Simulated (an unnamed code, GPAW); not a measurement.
**Polarisability and absorbance of two-dimensional TlSe (model structure)**

A sheet has no bulk dielectric constant, so the results for TlSe (model structure) are given per area. The cell was made here by substitution or stacking, whether or not such a phase is known. The cell is first relaxed with the unnamed code.

Calculated with GPAW 26.7.0; DFT, RPBE, plane-wave PAW (GPAW data sets), scalar-relativistic, RPA, optical limit.

## (1) The starting structure

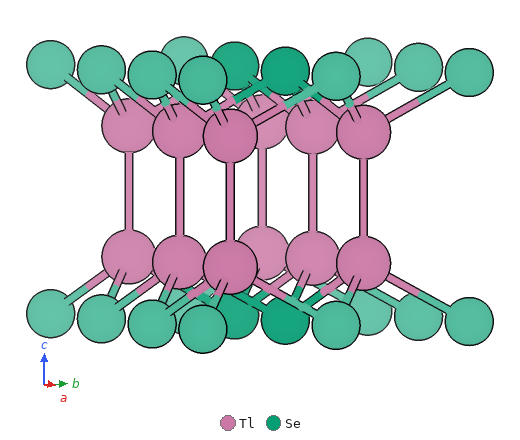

The cell as given, from the side, with the c axis up (thallium pink, selenium teal). 2×1×1 cells are drawn. Some periodic images of atoms are drawn too.

The cell holds 4 atoms: 2 Tl and 2 Se. Cell: a = 4.089 Å, b = 4.089 Å, c = 34.524 Å, α = 90.0°, β = 90.0°, γ = 120.0°. All In replaced by Tl in a single layer of InSe. Vacuum lies along c. The height across the vacuum is the one that the program set for its solve, not the one typed.

## (2) Relaxation

Spectra hang on bond lengths, so the cell is first brought to its minimum.

This step: DFT, RPBE, plane-wave PAW, default files, scalar-relativistic, relaxation (unnamed code).

Input file input.yaml:

```yaml
crystal:
  lattice:
    - [4.0890384365, 0.0, 0.0]
    - [-2.0445192182, 3.541211163, 0.0]
    - [0.0, 0.0, 21.30730456]
  atoms:
    - { symbol: Tl, position: [0.0, 0.0, 0.56624279] }
    - { symbol: Tl, position: [0.0, 0.0, 0.43375721] }
    - { symbol: Se, position: [0.3333333333, 0.6666666667, 0.62582535] }
    - { symbol: Se, position: [0.3333333333, 0.6666666667, 0.37417465] }
  periodic: [true, true, false]
kpoints:
  mp_grid: { grid: [6, 6, 1] }
scf:
  occupations: { method: fermi_dirac, width: 0.05 }
hamiltonian:
  xc: rpbe
output:
  forces: true
  stress: true
relax:
  f_tol: 0.02
  max_steps: 50
  cell: {}
```

Run with:

```sh
dft run input.yaml --threads 1 --pin off --max-ram 4096MiB --backend cpu --events-out ev --progress --plain --runs-dir out
```

Numbers of over 12 decimals in the logs are rounded to 6 here.

The log of the run:

```text
Warning: crystal.periodic: the lattice vector that does not repeat stood 0.000° off the slab's normal, 21.307 Å along it as the deck builds it. The run solves the slab on a vector along the normal, 34.524 Å long, with every atom where it was (on the deck's vector they left 15.95 Å outside them, and the widest stretch free of ions among them is 2.82 Å). A fractional position that the run reports is one of the run's ce [...]
crystal.periodic: the lattice vector that does not repeat stood 0.000° off the slab's normal, 21.307 Å along it as the deck builds it. The run solves the slab on a vector along the normal, 34.524 Å long, with every atom where it was (on the deck's vector they left 15.95 Å outside them, and the widest stretch free of ions among them is 2.82 Å). A fractional position that the run reports is one of the run's cell, which [...]
Engine: dft, aarch64-unknown-linux-gnu
Pseudopotentials: kind: paw
Pseudopotential: Tl, paw, valence charge 13, recommended cutoff 420 eV (normal), Tl.paw
Pseudopotential: Se, paw, valence charge 16, recommended cutoff 420 eV (normal), Se.paw
Functional definition: RPBE
  parameter kappa = 0.804
  parameter beta = 0.066725
  exchange = rpbe_x(kappa = kappa, mu = beta*pi^2/3)
  correlation = pbe_c(beta = beta)
Crystal: 4 atoms, lattice volume = 499.913 Å³
Basis set: ecut = 420 eV, 9703 PW (Γ), exchange–correlation on 60×60×480 points (8 copies of the dense FFT grid, shifted against one another)
Bands: 35, of which v1, the nominal top of the filled ones, is band 29 counted from 1 (28 counted from 0)
Symmetry: 12 space group operations
Space group: P-6m2 (ITA 187), of the structure as read, at distance tolerance 7.9e-5 Å
k-points: 7 of 36 (time reversal used)
Non-local potential: Tl, projectors of the file, l = 0: 2, l = 1: 2, l = 2: 2, l = 3: 1
Non-local potential: Se, projectors of the file, l = 0: 2, l = 1: 2, l = 2: 3, l = 3: 1
PAW form: soft (Blöchl's): semilocal exchange-correlation on the pseudo side does not see the compensation charge
PAW frozen core: Tl, regenerated for the run's functional, and the local potential with it (the file was generated under x = pbe(κ = 0.804, μ = 0.219515), c = pbe(β = 0.066725))
PAW frozen core: Se, regenerated for the run's functional, and the local potential with it (the file was generated under x = pbe(κ = 0.804, μ = 0.219515), c = pbe(β = 0.066725))
PAW one-centre angular grid: Tl, 590 points (default); XC on 64 Gauss nodes
PAW one-centre angular grid: Se, 590 points (default); XC on 64 Gauss nodes
Initial density: superposition of atomic densities (neutral atoms: chi_scale 0, normalization atom), corrected by the library's trained network
Initial wavefunctions: pseudopotential atomic-orbital guess
Functional: x = rpbe, c = pbe(β = 0.066725)
SCF iter   1: F=—  HF=-33869.080915 eV  |F-HF|=—  |Δ(HF+E_count)|=         —  Δρ=1.70e-3  dr2=1.95e-2  ethr=1.77e-3  ⟨swp⟩=11.1  Hψ=1402  notcnv=0
preconditioner: auto → Resta (q_TF=auto, 1.905 Å⁻¹)  ε∞=1.7  [insulator: Δε(μ)=0.831 eV  Ē_g=12.358 eV  σ=0.050 eV  W_gap=1.00  n_scr=62 (ndim 8)  ℏωp=10.2 eV  f_vac=0.741  D(μ)=0.00/eV (n_scr^D=0)  ε∞_Penn≈1.7  vacuum switching on, ρ_ref=1.1e-2 e/Å³]
SCF iter   2: F=—  HF=-33869.078543 eV  |F-HF|=—  |Δ(HF+E_count)|=   2.37e-3  Δρ=7.65e-4  dr2=6.71e-3  ethr=3.37e-5  ⟨swp⟩=3.0  Hψ=592  notcnv=0  defer=7
SCF iter   3: F=—  HF=-33869.078356 eV  |F-HF|=—  |Δ(HF+E_count)|=   1.87e-4  Δρ=4.11e-4  dr2=2.24e-3  ethr=1.16e-5  ⟨swp⟩=3.6  Hψ=442  notcnv=0  defer=7
SCF iter   4: F=—  HF=-33869.078409 eV  |F-HF|=—  |Δ(HF+E_count)|=   5.29e-5  Δρ=1.04e-4  dr2=5.75e-5  ethr=3.86e-6  ⟨swp⟩=2.3  Hψ=383  notcnv=0  defer=7
SCF iter   5: F=—  HF=-33869.078575 eV  |F-HF|=—  |Δ(HF+E_count)|=   1.66e-4  Δρ=3.82e-5  dr2=1.00e-5  ethr=9.92e-8  ⟨swp⟩=3.4  Hψ=512  notcnv=0  defer=7
SCF iter   6: F=—  HF=-33869.078599 eV  |F-HF|=—  |Δ(HF+E_count)|=   2.40e-5  Δρ=7.46e-6  dr2=7.70e-7  ethr=1.72e-8  ⟨swp⟩=2.7  Hψ=393  notcnv=0  defer=7
SCF iter   7: F=-33869.078600 eV  HF=-33869.078600 eV  |F-HF|=1.86e-7  |Δ(HF+E_count)|=   6.86e-7  Δρ=3.29e-6  dr2=7.85e-8  ethr=1.72e-10  ⟨swp⟩=4.9  Hψ=1330  notcnv=0
SCF 1 converged in 7 iterations: F = -33869.078600 eV  dr2 = 7.85e-8
  greatest PAW one-centre occupation: 1.000 electrons in one spin orbital (limit 2), on the Se atom at site 3 (counted from 0), in its partial waves of l = 2
relax step   1: F+E_penalty+E_count = -33869.07860002 eV  Δ(F+E_penalty+E_count) = +0.000e0 eV  max|allowed force component| = 7.914e-1 eV/Å  Δτ_max = 0.0000 Å  P = +5.018 N/m  Ω = 499.913 Å³  fix = [c, alpha, beta]  reactions: c +0.000 N/m  (7 SCF iters, dr2 threshold 1.00e-7 eV, accepted)
Crystal: 4 atoms, lattice volume = 517.936 Å³
Basis set: ecut = 420 eV, 10021 PW (Γ), exchange–correlation on 60×60×480 points (8 copies of the dense FFT grid, shifted against one another)
Initial density: handed on by an earlier stage of this run
Initial wavefunctions: those handed on with the density
iter 1 solved again at ethr=1.47e-4 eV; its pass at ethr=3.10e-3 eV (dr2=8.50e-2 eV) is discarded
SCF iter   1: F=—  HF=-33869.272511 eV  |F-HF|=—  |Δ(HF+E_count)|=         —  Δρ=3.04e-3  dr2=8.49e-2  ethr=1.47e-4  ⟨swp⟩=2.1  Hψ=1542  notcnv=0
preconditioner: auto → Resta (q_TF=auto, 1.894 Å⁻¹)  ε∞=1.7  [insulator: Δε(μ)=0.933 eV  Ē_g=11.915 eV  σ=0.050 eV  W_gap=1.00  n_scr=74 (ndim 8)  ℏωp=10.1 eV  f_vac=0.731  D(μ)=0.00/eV (n_scr^D=0)  ε∞_Penn≈1.7  vacuum switching on, ρ_ref=1.0e-2 e/Å³]
SCF iter   2: F=—  HF=-33869.264890 eV  |F-HF|=—  |Δ(HF+E_count)|=   7.62e-3  Δρ=1.71e-3  dr2=3.16e-2  ethr=1.46e-4  ⟨swp⟩=3.1  Hψ=460  notcnv=0
SCF iter   3: F=—  HF=-33869.261559 eV  |F-HF|=—  |Δ(HF+E_count)|=   3.33e-3  Δρ=9.89e-4  dr2=7.19e-3  ethr=5.45e-5  ⟨swp⟩=2.7  Hψ=442  notcnv=0
SCF iter   4: F=—  HF=-33869.261727 eV  |F-HF|=—  |Δ(HF+E_count)|=   1.68e-4  Δρ=4.40e-4  dr2=1.01e-3  ethr=1.24e-5  ⟨swp⟩=1.9  Hψ=381  notcnv=0  defer=1
SCF iter   5: F=—  HF=-33869.261938 eV  |F-HF|=—  |Δ(HF+E_count)|=   2.10e-4  Δρ=1.17e-4  dr2=5.70e-5  ethr=1.74e-6  ⟨swp⟩=2.4  Hψ=386  notcnv=0  defer=1
SCF iter   6: F=—  HF=-33869.262022 eV  |F-HF|=—  |Δ(HF+E_count)|=   8.46e-5  Δρ=1.88e-5  dr2=3.10e-6  ethr=9.83e-8  ⟨swp⟩=3.4  Hψ=534  notcnv=0  defer=1
SCF iter   7: F=-33869.262022 eV  HF=-33869.262022 eV  |F-HF|=1.78e-9  |Δ(HF+E_count)|=   4.42e-8  Δρ=6.16e-6  dr2=2.91e-7  ethr=6.90e-10  ⟨swp⟩=4.9  Hψ=1248  notcnv=0
SCF 2 converged in 7 iterations: F = -33869.262022 eV  dr2 = 2.91e-7
relax step   2: F+E_penalty+E_count = -33869.26202230 eV  Δ(F+E_penalty+E_count) = -1.834e-1 eV  max|allowed force component| = 4.651e-1 eV/Å  Δτ_max = 0.1948 Å  P = +1.107 N/m  Ω = 517.936 Å³  energy of the carried Pulay correction = -9.091e-4 eV  fix = [c, alpha, beta]  reactions: c +0.000 N/m  (7 SCF iters, dr2 threshold 4.00e-7 eV, accepted)
Crystal: 4 atoms, lattice volume = 538.591 Å³
Basis set: ecut = 420 eV, 10501 PW (Γ), exchange–correlation on 60×60×480 points (8 copies of the dense FFT grid, shifted against one another)
iter 1 solved again at ethr=2.75e-5 eV; its pass at ethr=3.10e-3 eV (dr2=1.60e-2 eV) is discarded
SCF iter   1: F=—  HF=-33869.338722 eV  |F-HF|=—  |Δ(HF+E_count)|=         —  Δρ=1.39e-3  dr2=1.63e-2  ethr=2.75e-5  ⟨swp⟩=2.3  Hψ=1595  notcnv=0
preconditioner: auto → Resta (q_TF=auto, 1.882 Å⁻¹)  ε∞=1.7  [insulator: Δε(μ)=0.615 eV  Ē_g=11.905 eV  σ=0.050 eV  W_gap=0.99  n_scr=74 (ndim 8)  ℏωp=9.9 eV  f_vac=0.737  D(μ)=0.01/eV (n_scr^D=0)  ε∞_Penn≈1.7  vacuum switching on, ρ_ref=1.0e-2 e/Å³]
SCF iter   2: F=—  HF=-33869.335550 eV  |F-HF|=—  |Δ(HF+E_count)|=   3.17e-3  Δρ=7.45e-4  dr2=5.39e-3  ethr=2.75e-5  ⟨swp⟩=2.1  Hψ=326  notcnv=0
SCF iter   3: F=—  HF=-33869.334845 eV  |F-HF|=—  |Δ(HF+E_count)|=   7.05e-4  Δρ=3.55e-4  dr2=1.52e-3  ethr=9.29e-6  ⟨swp⟩=3.6  Hψ=384  notcnv=0
SCF iter   4: F=—  HF=-33869.334666 eV  |F-HF|=—  |Δ(HF+E_count)|=   1.79e-4  Δρ=9.46e-5  dr2=3.31e-5  ethr=2.61e-6  ⟨swp⟩=2.3  Hψ=340  notcnv=0
SCF iter   5: F=—  HF=-33869.334754 eV  |F-HF|=—  |Δ(HF+E_count)|=   8.74e-5  Δρ=1.99e-5  dr2=3.14e-6  ethr=5.71e-8  ⟨swp⟩=3.0  Hψ=503  notcnv=0
SCF iter   6: F=-33869.334755 eV  HF=-33869.334755 eV  |F-HF|=2.76e-7  |Δ(HF+E_count)|=   1.48e-6  Δρ=5.49e-6  dr2=2.17e-7  ethr=6.90e-10  ⟨swp⟩=6.6  Hψ=1161  notcnv=0
SCF 3 converged in 6 iterations: F = -33869.334755 eV  dr2 = 2.17e-7
  greatest PAW one-centre occupation: 1.000 electrons in one spin orbital (limit 2), on the Se atom at site 2 (counted from 0), in its partial waves of l = 2
relax step   3: F+E_penalty+E_count = -33869.33475538 eV  Δ(F+E_penalty+E_count) = -7.273e-2 eV  max|allowed force component| = 4.883e-2 eV/Å  Δτ_max = 0.0611 Å  P = +0.845 N/m  Ω = 538.591 Å³  energy of the carried Pulay correction = -1.912e-3 eV  fix = [c, alpha, beta]  reactions: c +0.000 N/m  (6 SCF iters, dr2 threshold 4.00e-7 eV, accepted)
[...]
relax step   4: F+E_penalty+E_count = -33869.35493429 eV  Δ(F+E_penalty+E_count) = -2.018e-2 eV  max|allowed force component| = 1.812e-2 eV/Å  Δτ_max = 0.0627 Å  P = +0.194 N/m  Ω = 558.662 Å³  energy of the carried Pulay correction = -2.850e-3 eV  fix = [c, alpha, beta]  reactions: c +0.000 N/m  (6 SCF iters, dr2 threshold 4.00e-7 eV, accepted)
[...]
relax step   5: F+E_penalty+E_count = -33869.35580696 eV  Δ(F+E_penalty+E_count) = -8.727e-4 eV  max|allowed force component| = 4.560e-3 eV/Å  Δτ_max = 0.0074 Å  P = +0.031 N/m  Ω = 563.856 Å³  energy of the carried Pulay correction = -3.086e-3 eV  fix = [c, alpha, beta]  reactions: c +0.000 N/m  (6 SCF iters, dr2 threshold 3.99e-8 eV, accepted)
Initial wavefunctions: pseudopotential atomic-orbital guess (no wavefunctions were taken with the density)
iter 1 solved again at ethr=8.56e-7 eV; its pass at ethr=3.10e-3 eV (dr2=4.96e-4 eV) is discarded
SCF iter   1: F=—  HF=-33869.319795 eV  |F-HF|=—  |Δ(HF+E_count)|=         —  Δρ=4.19e-4  dr2=1.08e-4  ethr=8.56e-7  ⟨swp⟩=5.0  Hψ=2100  notcnv=0
preconditioner: auto → LDOS  [insulator: Δε(μ)=0.326 eV  Ē_g=11.824 eV  σ=0.050 eV  W_gap=0.89  n_scr=74 (ndim 8)  ℏωp=9.6 eV  f_vac=0.740  D(μ)=0.19/eV (n_scr^D=2)  ε∞_Penn≈1.7  β→1.0]
SCF iter   2: F=—  HF=-33869.358220 eV  |F-HF|=—  |Δ(HF+E_count)|=   3.84e-2  Δρ=6.04e-5  dr2=3.44e-4  ethr=1.86e-7  ⟨swp⟩=3.3  Hψ=482  notcnv=0  recentre
SCF iter   3: F=—  HF=-33869.355604 eV  |F-HF|=—  |Δ(HF+E_count)|=   2.62e-3  Δρ=9.25e-5  dr2=1.44e-5  ethr=1.86e-7  ⟨swp⟩=3.9  Hψ=459  notcnv=0
SCF iter   4: F=—  HF=-33869.357650 eV  |F-HF|=—  |Δ(HF+E_count)|=   2.05e-3  Δρ=3.92e-5  dr2=8.10e-6  ethr=2.48e-8  ⟨swp⟩=2.9  Hψ=426  notcnv=0
SCF iter   5: F=—  HF=-33869.358091 eV  |F-HF|=—  |Δ(HF+E_count)|=   4.41e-4  Δρ=5.13e-6  dr2=2.32e-7  ethr=1.40e-8  ⟨swp⟩=3.0  Hψ=371  notcnv=0
SCF iter   6: F=—  HF=-33869.358209 eV  |F-HF|=—  |Δ(HF+E_count)|=   1.18e-4  Δρ=1.37e-6  dr2=5.93e-8  ethr=3.99e-10  ⟨swp⟩=3.6  Hψ=575  notcnv=0
SCF iter   7: F=—  HF=-33869.358209 eV  |F-HF|=—  |Δ(HF+E_count)|=   6.80e-7  Δρ=3.67e-7  dr2=1.71e-9  ethr=1.02e-10  ⟨swp⟩=2.3  Hψ=367  notcnv=0
SCF iter   8: F=—  HF=-33869.358209 eV  |F-HF|=—  |Δ(HF+E_count)|=   4.23e-8  Δρ=1.20e-7  dr2=1.59e-10  ethr=2.95e-12  ⟨swp⟩=3.1  Hψ=524  notcnv=0
SCF iter   9: F=—  HF=-33869.358209 eV  |F-HF|=—  |Δ(HF+E_count)|=   2.76e-9  Δρ=2.95e-8  dr2=1.72e-11  ethr=1.00e-12  ⟨swp⟩=2.0  Hψ=291  notcnv=0
SCF iter  10: F=-33869.358209 eV  HF=-33869.358209 eV  |F-HF|=2.91e-11  |Δ(HF+E_count)|=  1.31e-10  Δρ=1.73e-8  dr2=2.65e-12  ethr=1.00e-12  ⟨swp⟩=8.0  Hψ=1259  notcnv=0
SCF 6 converged in 10 iterations: F = -33869.358209 eV  dr2 = 2.65e-12
relax step   6: F+E_penalty+E_count = -33869.35820945 eV  Δ(F+E_penalty+E_count) = -2.402e-3 eV  max|allowed force component| = 5.000e-3 eV/Å  Δτ_max = 0.0000 Å  P = +0.021 N/m  Ω = 563.856 Å³  fix = [c, alpha, beta]  reactions: c +0.000 N/m  stress off target by 2.05e-2 N/m on what of the cell is left free  SCF on the basis re-selected at this cell (its energy is not comparable with the rows above)  (10 SCF iters)
basis re-selected at this cell: Δ(F+E_penalty+E_count) = -2.402e-3 eV, ΔP = -0.011 N/m vs the last step (what re-selecting the basis moved, of the pressure what is left beyond the Pulay correction that the steps carried, after the strain that the cell walked since its last selection, with what the two solves' SCF thresholds leave and, on support functions, any second-order correction that the steps lacked; it is no m [...]
SCF converged after 10 iterations
Free energy (F): -33869.358209 eV
Harris-Foulkes:  -33869.358209 eV  (|F-HF|=2.91e-11)
Internal energy: -33869.356129 eV  (E = F + TS)
E sigma→0 (E₀):  -33869.357169 eV
Entropy (-TS):   -0.002080 eV (-0.520 meV/atom)
Fermi energy:    -5.582771 eV
--- Per-component energies (eV) ---
  E_band       = -1569.087712
  E_kinetic    = 904.730093
  E_local      = -119110.444411  (includes V_loc(G=0)·N_el)
  E_nonlocal   = -559.962599
  E_hartree    = 58892.308752
  E_xc         = -666.234088
  E_vxc        = -473.627929  (∫ρ·V_xc dr)
  E_paw        = -24198.424670  (= ΣΔE_a)
  E_vpaw       = -114.399058  (= ΣTr[D̂ρ^β])
  E_aug_tail   = -0.001100  (compensation charges beyond the density's cutoff)
  E_ewald      = 50869.023057
  E_core_change = -0.351163  (= ΣΔE_core)
  E_smearing   = -0.002080  (= −TS)
  E_closure    = -0.000000  (closes the sum)
  Σ components = -33869.358209   (vs F -33869.358209, Δ=0.00e0)
--- Forces (eV/Å), atoms counted from 1 ---
  atom   1  Tl     0.00000000    -0.00000000     0.00500034
  atom   2  Tl     0.00000000    -0.00000000    -0.00500034
  atom   3  Se    -0.00000000     0.00000000     0.00128547
  atom   4  Se    -0.00000000     0.00000000    -0.00128547
  max |Σ_I F_I| component: 4.63e-17 eV/Å
--- 2D stress c σ (N/m, compression-positive) ---
        0.020507       0.000000       0.000000
        0.000000       0.020507       0.000000
        0.000000       0.000000       0.000000
  P = ½ c Tr σ = 0.0205 N/m
--- Relaxed structure (5 steps of the walk, 5 accepted, 1 SCFs on fresh bases) ---
  F+E_penalty+E_count = -33869.35820945 eV   max|allowed force component| = 5.000e-3 eV/Å   (the final SCF, on the basis selected at the relaxed cell)
  cell:  # Å, volume = 563.8558 Å³
    - [4.342684, -3.065810296705585e-11, 0]
    - [-2.171342, 3.760874, 0]
    - [0, 0, 34.523996]
  atoms:
    - { symbol: Tl, position: [1.8164763037779302e-17, -3.700743415525171e-17, 0.351640] }
    - { symbol: Tl, position: [1.8842671120700815e-17, -3.700743415524618e-17, 0.265534] }
    - { symbol: Se, position: [0.333333, 0.666667, 0.388086] }
    - { symbol: Se, position: [0.333333, 0.666667, 0.229088] }
```

Elapsed: 46 s, on 1 thread of Arm Neoverse V2, shared host; peak memory 0.6 GiB.

With the open boundary the program solves in a cell lengthened to 34.5 Å along the normal; volumes below are of that cell.

Step by step:

| step | energy less that of the first step (eV) | largest force component (eV/Å) | volume (Å³) |
| --- | --- | --- | --- |
| 1 | 0.0000 | 0.7914 | 499.91 |
| 2 | -0.1834 | 0.4651 | 517.94 |
| 3 | -0.2562 | 0.0488 | 538.59 |
| 4 | -0.2763 | 0.0181 | 558.66 |
| 5 | -0.2772 | 0.0046 | 563.86 |
| 6* | -0.2796 | 0.0050 | 563.86 |

Relaxation steps marked * repeat the geometry before them on a plane-wave basis chosen anew for their cell, so energy and pressure can jump there.

Forces are held to the 12 operations that the run works with; a distortion that breaks them can't arise in this run.

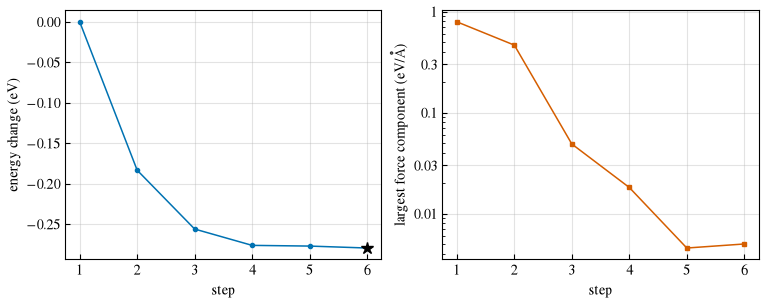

Energy and largest force along the relaxation. Stars mark steps on a basis chosen anew.

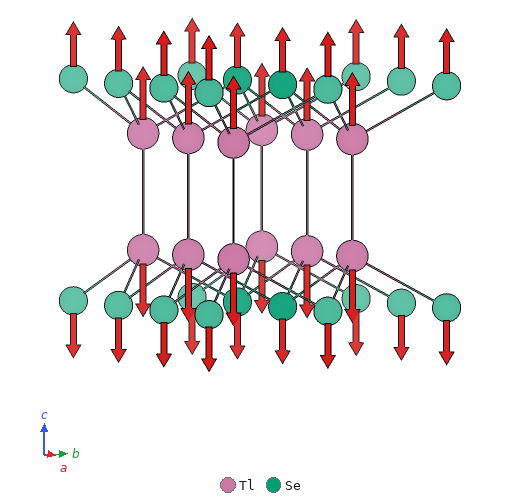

Displacements in the relaxation, exaggerated, measured against the changing cell; the longest in the cell stands for 0.07 Å. 2×1×1 cells are drawn. Some periodic images of atoms are drawn too.

| cell as run | before | after | change |
| --- | --- | --- | --- |
| a (Å) | 4.089 | 4.343 | +6.2 % |
| b (Å) | 4.089 | 4.343 | +6.2 % |

The atoms that moved most (Å, along periodic axes as changes of fractional coordinates times the final cell, across vacuum about the mean position):

| atom | dx | dy | dz | length |
| --- | --- | --- | --- | --- |
| Tl2 | 0.000 | 0.000 | -0.075 | 0.075 |
| Tl1 | 0.000 | 0.000 | 0.075 | 0.075 |
| Se3 | 0.000 | 0.000 | 0.064 | 0.064 |
| Se4 | 0.000 | 0.000 | -0.064 | 0.064 |

The relaxed structure:

```cif
data_structure
_symmetry_space_group_name_H-M 'P 1'
_symmetry_Int_Tables_number 1
_cell_length_a 4.3427
_cell_length_b 4.3427
_cell_length_c 34.5240
_cell_angle_alpha 90.000
_cell_angle_beta 90.000
_cell_angle_gamma 120.000
_cell_volume 563.86
loop_
_atom_site_label
_atom_site_type_symbol
_atom_site_fract_x
_atom_site_fract_y
_atom_site_fract_z
_atom_site_occupancy
Tl1 Tl 0.00000 0.00000 0.35164 1
Tl2 Tl 0.00000 0.00000 0.26553 1
Se3 Se 0.33333 0.66667 0.38809 1
Se4 Se 0.33333 0.66667 0.22909 1
```

The relaxation ends with a largest force component of 0.005 eV/Å.

(Part 1 of 2 ends here.)

[Machine, clock and banner lines and Python warnings are left out of the logs.]

[Logs are printed without paths, hosts, clocks, repeated set-up lines and the standing remarks that a program may print on its own settings, such as how far it seeks lower states.]

[Hosts, paths, dates, database ids (printed as entryN), source tags and the programs' standing remarks are cut or masked in the printed files.]
